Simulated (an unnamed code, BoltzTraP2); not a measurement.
**Strain and the band edges of AlGaAs2**

Wanted: volume and shear deformation potentials of AlGaAs2, with elastic constants from the same runs. The cell was relaxed beforehand at this level; its volume lies 0.2 % under that of the starting entry.

Program: the unnamed code. Level of theory: DFT PBEsol, scalar-relativistic, plane waves, PAW. Results are calculated unless marked as measured.

## Step 1: Set-up

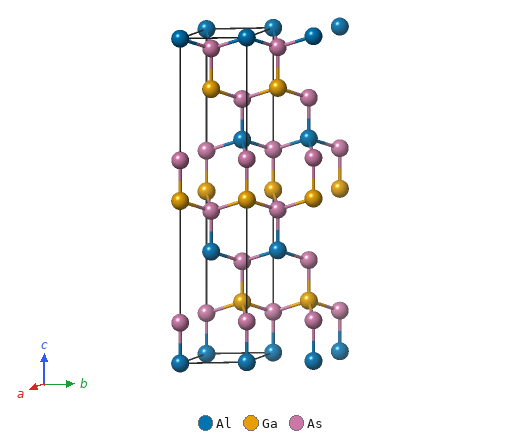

The cell as given, slightly off an axis (aluminium blue, gallium orange, arsenic pink). 1×2×1 cells are drawn. This picture shows the conventional cell, with its axes. Bonds to atoms that aren't drawn are left out. Some periodic images of atoms are drawn too.

## Step 2: Tighter thresholds

The runs that follow take small differences, which need a base closer to rest than an ordinary relaxation gives.

input.yaml reads:

```yaml
crystal:
  lattice:
    - [2.0043353415, 1.157203549, 6.5435351896]
    - [-2.0043353415, 1.157203549, 6.5435351896]
    - [0.0, -2.3144070979, 6.5435351896]
  atoms:
    - { symbol: Al, position: [0.0002337188, 0.0002337188, 0.0002337188] }
    - { symbol: Ga, position: [0.4998723438, 0.4998723438, 0.4998723438] }
    - { symbol: As, position: [0.8749939732, 0.8749939732, 0.8749939732] }
    - { symbol: As, position: [0.3748989641, 0.3748989641, 0.3748989641] }
kpoints:
  mp_grid: { grid: [9, 9, 9] }
hamiltonian:
  xc: pbesol
scf:
  occupations: { method: fixed }
output:
  forces: true
  stress: true
  eigenvalues: true
  write_density: true
  write_potential: true
  elf: true
  volumetric_format: npy
relax:
  adjacent_minimum: "off"
  f_tol: 0.001
  max_steps: 60
  cell: { stress_tol: 0.01 }
```

Command:

```
$ dft run input.yaml --threads 2 --pin off --max-ram 5120MiB --backend cpu --events-out ev --progress --plain --runs-dir out
```

Numbers of over 12 decimals in the logs are rounded to 6 here.

Log:

```text
[...]
cell:  # Å, volume = 91.0428 Å³
    - [2.004105, 1.157070, 6.543560]
    - [-2.004105, 1.157070, 6.543560]
    - [0, -2.314141, 6.543560]
  atoms:
    - { symbol: Al, position: [0.000247281, 0.000247281, 0.000247281] }
    - { symbol: Ga, position: [0.499853, 0.499853, 0.499853] }
    - { symbol: As, position: [0.875010, 0.875010, 0.875010] }
    - { symbol: As, position: [0.374888, 0.374888, 0.374888] }
[key lines of the parts left out:]
SCF converged after 5 iterations
Free energy (F): -13895.289112 eV
Fermi energy:    7.096759 eV
P = ⅓ Tr σ = -0.0005 GPa (-0.005 kbar)
```

Run time: 11 s. Hardware: 2 threads of AMD EPYC 9R45, shared host; peak memory 0.56 GiB.

Little changed from the start: no atom moved by 0.005 Å and no cell edge by 0.1 %.

Numbers from this step:

```yaml
free_energy: -13895.2891 eV
pressure: -4.80e-4 GPa
energy_per_atom: -3473.8223 eV
volume_per_atom: 22.76 Å³
vbm_k: 0, 0, 0
cbm_k: 0, 0, 0
gap_on_the_ground_state_mesh: 0.8188 eV
direct_gap_on_the_ground_state_mesh: 0.8188 eV
```

## Step 3: Curvature at the band edges

The curvature is taken from levels at small steps around each extremum, in 13 directions and at two step lengths.

input.yaml reads:

```yaml
crystal:
  lattice:
    - [2.0041045157, 1.1570702816, 6.5435603347]
    - [-2.0041045157, 1.1570702816, 6.5435603347]
    - [0.0, -2.3141405632, 6.5435603347]
  atoms:
    - { symbol: Al, position: [0.0002472811, 0.0002472811, 0.0002472811] }
    - { symbol: Ga, position: [0.4998532641, 0.4998532641, 0.4998532641] }
    - { symbol: As, position: [0.8750102803, 0.8750102803, 0.8750102803] }
    - { symbol: As, position: [0.3748881744, 0.3748881744, 0.3748881744] }
kpoints:
  mp_grid: { grid: [9, 9, 9] }
hamiltonian:
  xc: pbesol
scf:
  occupations: { method: gaussian, width: 0.01 }
  n_extra_bands: 10
output:
  eigenvalues: true
  eigenstates:
    kpoints:
      - [0.0, 0.0, 0.0]
      - [0.002551705, -0.002551705, 0.0]
      - [0.001473228, 0.001473228, -0.002946455]
      - [0.00833152, 0.00833152, 0.00833152]
      - [0.002846057, -0.000762599, -0.002083459]
      - [0.000762599, -0.002846057, 0.002083459]
      - [0.007695602, 0.004086946, 0.005891274]
      - [-0.004086946, -0.007695602, -0.005891274]
      [... 151 more points cut here ...]
checkpoint:
  read: start.run
  write: ck
  compress: false
  write_wavefunctions: false
  write_every: 100000
```

Log:

```text
Warning: checkpoint.read: basis.xc_grid differs: saved 2, current 1 (points along each axis for each point of the dense box; where the key is left out runs that use forces, runs that use the stress, dielectric runs by a finite field, finite-displacement phonons, runs of phonons.displacement_patterns under a GGA or a meta-GGA, phonons by method: dfpt, dielectric runs by the response, runs on support functions, runs on [...]
[...]
--- Band table (eV; the first three rows and the last of 85) ---
  k-point 0: bands = [... 19 lower, 6.0945, 7.0737, 7.0968, 7.0968, 7.9156, 8.9499, 11.0657, 11.0680, ... 6 higher]
  k-point 1: bands = [... 19 lower, 5.8188, 5.9421, 6.8054, 6.8718, 8.9955, 9.7228, 10.8316, 11.4342, ... 6 higher]
  k-point 2: bands = [... 19 lower, 4.2508, 5.6205, 6.2264, 6.2807, 9.5763, 10.0960, 10.7042, 12.2680, ... 6 higher]
  k-point 84: bands = [... 19 lower, 5.4487, 6.0336, 6.0646, 6.6352, 9.5098, 10.0717, 11.0466, 11.7906, ... 6 higher]
[key lines of the parts left out:]
SCF converged after 3 iterations
Free energy (F): -13895.289119 eV
Fermi energy:    7.506215 eV
```

It took 6.7 s on 2 threads; peak memory 0.56 GiB.

Numbers from this step:

| Quantity | Value |
| --- | --- |
| gap | 0.8188 eV |
| least direct gap at the extrema | 0.8188 eV |

Principal masses from central differences at 0.008 and 0.03 1/Å; none where several bands meet, where no mass tensor could be fitted or where the gap at the point is too small for a parabola. Band extrema:

| band | point | k1 | k2 | k3 | valleys in the zone | degeneracy | E - E_VBM (eV) | direct gap there (eV) | m1 (m_e) | m2 (m_e) | m3 (m_e) | DOS mass of one valley (m_e) | conductivity mass (m_e) | non-parabolicity (1/eV) |
| --- | --- | --- | --- | --- | --- | --- | --- | --- | --- | --- | --- | --- | --- | --- |
| conduction | Γ | 0 | 0 | 0 | 1 | 1 | 0.8188 | 0.8188 | 0.0539 | 0.0539 | 0.0794 | 0.0613 | 0.0603 | 1.3 |
| conduction | F | 0 | -0.5 | -0.5 | 3 | 1 | 1.219 | 2.203 | 0.151 | 0.185 | 1.19 | 0.322 | 0.233 | - |
| valence | Γ | 0 | 0 | 0 | 1 | 2 | 0 | 0.8188 | - | - | - | - | - | - |

The refined gap is 0.819 eV, within a few meV of the value on the ground-state mesh.

## Step 4: Strained cell: uniform, +0.5 %

Uniform scaling of the cell gives the volume potentials and the stiffness against it.

The cell differs from the one that the last finished run ended in (a 6.941 → 6.975 Å, b 6.941 → 6.975 Å, c 6.941 → 6.975 Å).

input.yaml reads:

```yaml
crystal:
  lattice:
    - [2.0141250383, 1.162855633, 6.5762781364]
    - [-2.0141250383, 1.162855633, 6.5762781364]
    - [0.0, -2.325711266, 6.5762781364]
  atoms:
    - { symbol: Al, position: [0.0002472811, 0.0002472811, 0.0002472811] }
    - { symbol: Ga, position: [0.4998532641, 0.4998532641, 0.4998532641] }
    - { symbol: As, position: [0.8750102803, 0.8750102803, 0.8750102803] }
    - { symbol: As, position: [0.3748881744, 0.3748881744, 0.3748881744] }
kpoints:
  mp_grid: { grid: [6, 6, 6] }
hamiltonian:
  xc: pbesol
scf:
  occupations: { method: gaussian, width: 0.01 }
  n_extra_bands: 8
output:
  forces: true
  stress: true
  eigenvalues: true
  eigenstates:
    kpoints:
      - [0.0, 0.0, 0.0]
      - [0.0, 0.5, 0.5]
      - [0.5, 0.0, 0.5]
      - [0.5, 0.5, 0.0]
      - [0.0, 0.0, 0.0]
  write_potential: true
  volumetric_format: npy
relax:
  adjacent_minimum: "off"
  f_tol: 0.002
  max_steps: 30
```

Log:

```text
[...]
--- Relaxed structure (2 steps of the walk, 2 accepted, 0 SCFs on fresh bases) ---
  F+E_penalty+E_count = -13895.26687578 eV   max|allowed force component| = 1.368e-3 eV/Å
  atoms:
    - { symbol: Al, position: [0.000259871, 0.000259871, 0.000259871] }
    - { symbol: Ga, position: [0.499851, 0.499851, 0.499851] }
    - { symbol: As, position: [0.875028, 0.875028, 0.875028] }
    - { symbol: As, position: [0.374861, 0.374861, 0.374861] }
[key lines of the parts left out:]
SCF converged after 4 iterations
Free energy (F): -13895.266876 eV
Fermi energy:    7.284911 eV
P = ⅓ Tr σ = -1.0262 GPa (-10.262 kbar)
```

It took 2.8 s on 2 threads; peak memory 0.47 GiB; 5.3 s of CPU time.

Hardly anything moved in the relaxation; the energy changed by under 0.2 meV an atom.

From the run's Fermi level; bands 1 to 23 are filled. Levels at the listed points:

| k1 | k2 | k3 | band 21 (eV) | band 22 (eV) | band 23 (eV) | band 24 (eV) | band 25 (eV) | band 26 (eV) |
| --- | --- | --- | --- | --- | --- | --- | --- | --- |
| 0 | 0 | 0 | -0.3885 | -0.3647 | -0.3647 | 0.3646 | 1.412 | 3.585 |
| 0 | 0.5 | 0.5 | -2.748 | -1.335 | -1.334 | 0.8299 | 1.029 | 1.739 |
| 0.5 | 0 | 0.5 | -2.748 | -1.335 | -1.334 | 0.8299 | 1.029 | 1.739 |
| 0.5 | 0.5 | 0 | -2.748 | -1.335 | -1.334 | 0.8299 | 1.029 | 1.739 |
| 0 | 0 | 0 | -0.3885 | -0.3647 | -0.3647 | 0.3646 | 1.412 | 3.585 |

The pressure is -1.03 GPa.

## Step 5: Strained cell: uniform, -0.5 %

The opposite sign, so that central differences cancel the even orders.

The cell differs from the one that the last finished run ended in (a 6.975 → 6.906 Å, b 6.975 → 6.906 Å, c 6.975 → 6.906 Å).

input.yaml: that of step 4 with these lines changed.

```diff
@@ -2,5 +2,5 @@
   lattice:
-    - [2.0141250383, 1.162855633, 6.5762781364]
-    - [-2.0141250383, 1.162855633, 6.5762781364]
-    - [0.0, -2.325711266, 6.5762781364]
+    - [1.9940839931, 1.1512849302, 6.5108425331]
+    - [-1.9940839931, 1.1512849302, 6.5108425331]
+    - [0.0, -2.3025698604, 6.5108425331]
   atoms:
```

Log:

```text
[...]
Crystal: 4 atoms, lattice volume = 89.684 Å³
Basis set: ecut = 420 eV, 1779 PW (Γ), FFT grids on a1−a2, a2, −a2+a3, exchange–correlation on 54×96×54 points (8 copies of the dense FFT grid, shifted against one another)
Bands: 31, of which v1, the nominal top of the filled ones, is band 23 counted from 1 (22 counted from 0)
Symmetry: 6 space group operations
[...]
--- Relaxed structure (2 steps of the walk, 2 accepted, 0 SCFs on fresh bases) ---
  F+E_penalty+E_count = -13895.26674133 eV   max|allowed force component| = 5.538e-4 eV/Å
  atoms:
    - { symbol: Al, position: [0.000244994, 0.000244994, 0.000244994] }
    - { symbol: Ga, position: [0.499862, 0.499862, 0.499862] }
    - { symbol: As, position: [0.875009, 0.875009, 0.875009] }
    - { symbol: As, position: [0.374882, 0.374882, 0.374882] }
[key lines of the parts left out:]
SCF converged after 3 iterations
Free energy (F): -13895.266741 eV
Fermi energy:    7.737763 eV
P = ⅓ Tr σ = 1.1007 GPa (11.007 kbar)
```

Wall time 2.6 s (2 threads); peak memory 0.46 GiB; 5 s of CPU time.

No atom moved by 0.005 Å in the relaxation.

From the run's Fermi level; bands 1 to 23 are filled. Levels at the listed points:

| k1 | k2 | k3 | band 21 (eV) | band 22 (eV) | band 23 (eV) | band 24 (eV) | band 25 (eV) | band 26 (eV) |
| --- | --- | --- | --- | --- | --- | --- | --- | --- |
| 0 | 0 | 0 | -0.4762 | -0.4523 | -0.4523 | 0.4523 | 1.474 | 3.527 |
| 0 | 0.5 | 0.5 | -2.921 | -1.456 | -1.454 | 0.7765 | 0.9156 | 1.68 |
| 0.5 | 0 | 0.5 | -2.921 | -1.456 | -1.454 | 0.7765 | 0.9156 | 1.68 |
| 0.5 | 0.5 | 0 | -2.921 | -1.456 | -1.454 | 0.7765 | 0.9156 | 1.68 |
| 0 | 0 | 0 | -0.4762 | -0.4523 | -0.4523 | 0.4523 | 1.474 | 3.527 |

The pressure is 1.10 GPa.

## Step 6: Strained cell: along x, +0.5 %

A stretch along x gives the potentials and stresses for that axis.

input.yaml: that of step 5 with these lines changed.

```diff
@@ -2,5 +2,5 @@
   lattice:
-    - [1.9940839931, 1.1512849302, 6.5108425331]
-    - [-1.9940839931, 1.1512849302, 6.5108425331]
-    - [0.0, -2.3025698604, 6.5108425331]
+    - [2.0141250383, 1.1570702816, 6.5435603347]
+    - [-2.0141250383, 1.1570702816, 6.5435603347]
+    - [0.0, -2.3141405632, 6.5435603347]
   atoms:
```

Log:

```text
[...]
Crystal: 4 atoms, lattice volume = 91.498 Å³
Basis set: ecut = 420 eV, 1779 PW (Γ), FFT grids on a1−a2, a2, −a2+a3, exchange–correlation on 54×96×54 points (8 copies of the dense FFT grid, shifted against one another)
Bands: 31, of which v1, the nominal top of the filled ones, is band 23 counted from 1 (22 counted from 0)
Symmetry: 2 space group operations
[...]
--- Relaxed structure (3 steps of the walk, 3 accepted, 0 SCFs on fresh bases) ---
  F+E_penalty+E_count = -13895.27053580 eV   max|allowed force component| = 7.497e-4 eV/Å
  atoms:
    - { symbol: Al, position: [4.631112296922345e-5, 4.631112296922345e-5, 0.000846697] }
    - { symbol: Ga, position: [0.499710, 0.499710, 0.500336] }
    - { symbol: As, position: [0.875205, 0.875205, 0.874490] }
    - { symbol: As, position: [0.375038, 0.375038, 0.374327] }
[key lines of the parts left out:]
SCF converged after 4 iterations
Free energy (F): -13895.270536 eV
Fermi energy:    7.434943 eV
P = ⅓ Tr σ = -0.3509 GPa (-3.509 kbar)
```

The job ended after 7.1 s (2 threads; peak memory 0.53 GiB; 14 s of CPU time).

Hardly anything moved in the relaxation; the energy changed by under 0.2 meV an atom.

From the run's Fermi level; bands 1 to 23 are filled. Levels at the listed points:

| k1 | k2 | k3 | band 21 (eV) | band 22 (eV) | band 23 (eV) | band 24 (eV) | band 25 (eV) | band 26 (eV) |
| --- | --- | --- | --- | --- | --- | --- | --- | --- |
| 0 | 0 | 0 | -0.4186 | -0.4051 | -0.3838 | 0.3838 | 1.416 | 3.543 |
| 0 | 0.5 | 0.5 | -2.8 | -1.366 | -1.361 | 0.8313 | 0.9944 | 1.729 |
| 0.5 | 0 | 0.5 | -2.8 | -1.366 | -1.361 | 0.8313 | 0.9944 | 1.729 |
| 0.5 | 0.5 | 0 | -2.788 | -1.404 | -1.37 | 0.8098 | 0.9601 | 1.704 |
| 0 | 0 | 0 | -0.4186 | -0.4051 | -0.3838 | 0.3838 | 1.416 | 3.543 |

## Step 7: Strained cell: along x, -0.5 %

The same strain reversed: the difference of the two runs gives the linear term.

The cell differs from the one that the last finished run ended in (γ 33.7 → 33.4°; other edges change by under 0.2 %).

input.yaml: that of step 6 with these lines changed.

```diff
@@ -2,4 +2,4 @@
   lattice:
-    - [2.0141250383, 1.1570702816, 6.5435603347]
-    - [-2.0141250383, 1.1570702816, 6.5435603347]
+    - [1.9940839931, 1.1570702816, 6.5435603347]
+    - [-1.9940839931, 1.1570702816, 6.5435603347]
     - [0.0, -2.3141405632, 6.5435603347]
```

Log:

```text
[...]
Crystal: 4 atoms, lattice volume = 90.588 Å³
Basis set: ecut = 420 eV, 1779 PW (Γ), FFT grids on a1−a2, a2, −a2+a3, exchange–correlation on 54×96×54 points (8 copies of the dense FFT grid, shifted against one another)
Bands: 31, of which v1, the nominal top of the filled ones, is band 23 counted from 1 (22 counted from 0)
Symmetry: 2 space group operations
[...]
--- Relaxed structure (3 steps of the walk, 3 accepted, 0 SCFs on fresh bases) ---
  F+E_penalty+E_count = -13895.27025395 eV   max|allowed force component| = 3.184e-4 eV/Å
  atoms:
    - { symbol: Al, position: [0.000459084, 0.000459084, -0.000355402] }
    - { symbol: Ga, position: [0.500017, 0.500017, 0.499367] }
    - { symbol: As, position: [0.874819, 0.874819, 0.875552] }
    - { symbol: As, position: [0.374704, 0.374704, 0.375435] }
[key lines of the parts left out:]
SCF converged after 4 iterations
Free energy (F): -13895.270254 eV
Fermi energy:    7.602030 eV
P = ⅓ Tr σ = 0.3583 GPa (3.583 kbar)
```

The job ended after 7 s (2 threads; peak memory 0.53 GiB; 14 s of CPU time).

No atom moved by 0.005 Å in the relaxation.

From the run's Fermi level; bands 1 to 23 are filled. Levels at the listed points:

| k1 | k2 | k3 | band 21 (eV) | band 22 (eV) | band 23 (eV) | band 24 (eV) | band 25 (eV) | band 26 (eV) |
| --- | --- | --- | --- | --- | --- | --- | --- | --- |
| 0 | 0 | 0 | -0.4775 | -0.4511 | -0.4149 | 0.4149 | 1.449 | 3.502 |
| 0 | 0.5 | 0.5 | -2.885 | -1.446 | -1.442 | 0.7659 | 0.9259 | 1.671 |
| 0.5 | 0 | 0.5 | -2.885 | -1.446 | -1.442 | 0.7659 | 0.9259 | 1.671 |
| 0.5 | 0.5 | 0 | -2.842 | -1.438 | -1.4 | 0.7799 | 0.9652 | 1.699 |
| 0 | 0 | 0 | -0.4775 | -0.4511 | -0.4149 | 0.4149 | 1.449 | 3.502 |

[end of part 1 of 2]

[Launcher and loader lines and one remark on files are left out of these logs.]

[Logs are printed without paths, hosts, clocks, repeated set-up lines and the standing remarks that a program may print on its own settings, such as how far it seeks lower states.]

[Hosts, paths, dates, database ids (printed as entryN), source tags and the programs' standing remarks are cut or masked in the printed files.]
